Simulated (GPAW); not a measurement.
Consider Ti3AlN (Pm-3m).

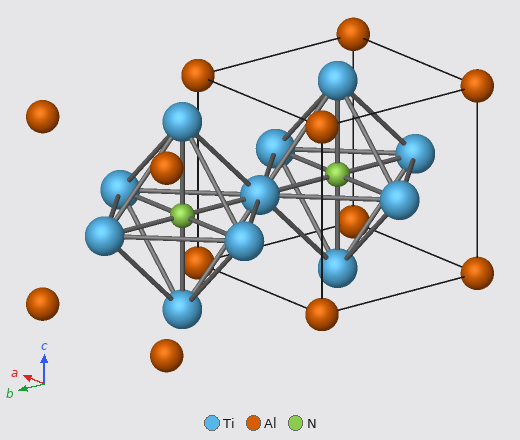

The structure (titanium blue, aluminium orange, nitrogen green). 1×2×1 cells are drawn. Some periodic images of atoms are drawn too.

```xyz
5
Lattice="4.1170 0.0000 0.0000 0.0000 4.1170 0.0000 0.0000 0.0000 4.1170" Properties=species:S:1:pos:R:3 pbc="T T T"
Ti    0.0000    2.0585    2.0585
Ti    2.0585    2.0585    0.0000
Ti    2.0585    0.0000    2.0585
Al    0.0000    0.0000    0.0000
N     2.0585    2.0585    2.0585
```

Absorber: atom 1, with 2 N at 2.06 Å (linear, site symmetry 4/mmm). Method: GPAW, LDA, excited-electron core hole (neutral cell), 20-atom cell with 7.1 Å between holes, 5×5×5 k points, dipole transitions, Gaussian full width 0.94 eV up to 4 eV, rising linearly to 3.5 eV at 25 eV.

What does the Ti K edge look like?

Main maxima up to 30 eV above the zero (height): 0.4 eV (0.46), 5.0 eV (0.65), 7.7 eV (1.23), 13.0 eV (1.71), 17.9 eV (1.61) and 24.3 eV (1.18). A K edge sees empty p states, which here mix into the lowest empty bands, so that weight starts at the zero. The total-energy difference is 4969.75 eV. One term is added: -22.68 eV, since the hole is spin-paired here and a spin-polarised one costs that much less in the free atom (computed apart). The photon energy is then 4947.07 eV. The tabulated edge of the element is 4966 eV. The functional leaves an error in such absolute values: in the free atom LDA prices this hole 13.2 eV below PBE (computed apart), and PBE is itself good to a few eV.

The Ti K spectrum (energy from the lowest empty level; intensity scaled to a mean of 1 over the first 20 eV):

```
E (eV)  intensity
  -2.0       0.00
  -0.5       0.09
   1.0       0.36
   2.5       0.28
   4.0       0.43
   5.5       0.61
   7.0       1.04
   8.5       0.94
  10.0       0.67
  11.5       1.22
  13.0       1.71
  14.5       1.40
  16.0       1.32
  17.5       1.59
  19.0       1.46
  20.5       1.15
  22.0       1.15
  23.5       1.18
  25.0       1.17
  26.5       1.09
  28.0       1.00
  29.5       0.97
  31.0       1.01
```

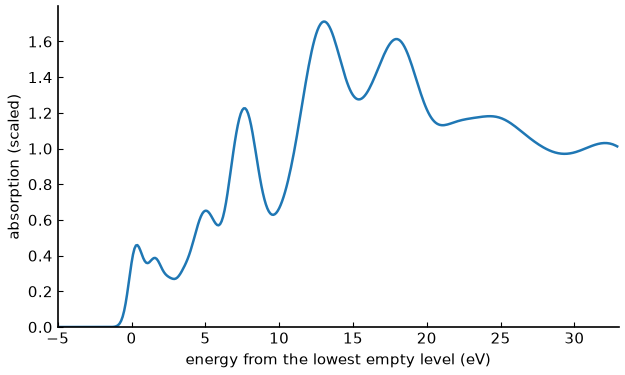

The Ti K edge.

Quadrupole 1s→3d transitions, which feed the pre-edge, are not in the dipole spectrum. The structure is a computed Materials Project entry and may be a hypothetical form.

Run times and hardware (GPAW, LDA, Ti3AlN, cutoff 500 eV), all on 4 MPI ranks of Arm Neoverse V2, shared host:

| run | atoms | k-mesh | spectrum's k-mesh | empty bands | core hole | wall time |
| --- | --- | --- | --- | --- | --- | --- |
| SCF | 5 | 6×6×6 | – | – | – | 19 s |
| core-level spectrum | 20 | 4×4×4 | 5×5×5 | 229 | XCH | 14 min |

[Banner, clock and machine lines of the logs are left out without a mark of their own.]

[Logs are printed without paths, hosts, clocks, repeated set-up lines and the standing remarks that a program may print on its own settings, such as how far it seeks lower states.]

[Hosts, paths, dates, database ids (printed as entryN), source tags and the programs' standing remarks are cut or masked in the printed files.]

[Lists of maxima count a maximum above −3 eV only where it reaches 4 % of the highest in the window and stands out from its surroundings by 2 % of it (1.5 % where it reaches 55 %); shoulders and weaker maxima are passed over, and of the rest the first, up to two pre-edge ones and the few strongest are named.]
